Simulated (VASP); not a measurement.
# Bi₂Pd: crystal structure

Urvantsevite (Bi₂Pd) (space group I4/mmm, No. 139), a = 3.371 Å and c = 12.796 Å. Cell and atoms were relaxed with vdW-DF in VASP.

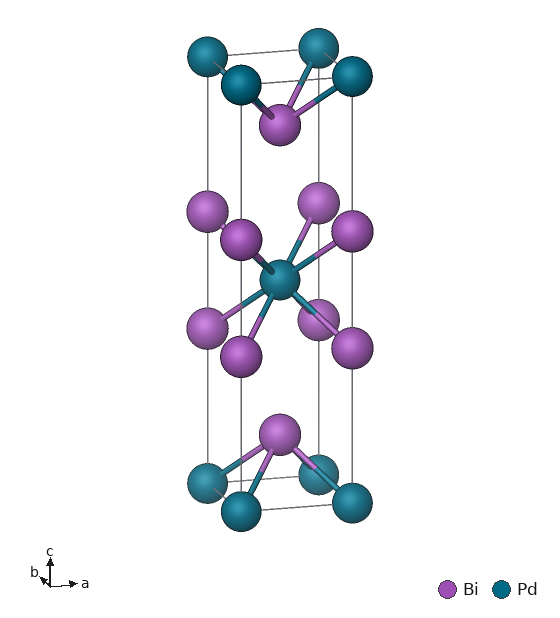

Thin lines mark the conventional cell.

Each Bi has four Pd neighbours, 2.96 Å away. Each Pd has eight Bi neighbours, 2.96 Å away, at the corners of a cube.

The conventional cell holds 2 formula units in 145.5 Å³, which makes a density of 11.97 g/cm³. The relaxed cell's volume is 0.9 % smaller than the measured one.

Measured cost: 26 min on 4 MPI ranks of AMD EPYC 9R14 (Zen 4), shared host (VASP, cell relaxation, vdW-DF-cx, Bi2Pd, 3 atoms, k-mesh 9×9×9, cutoff 520 eV).
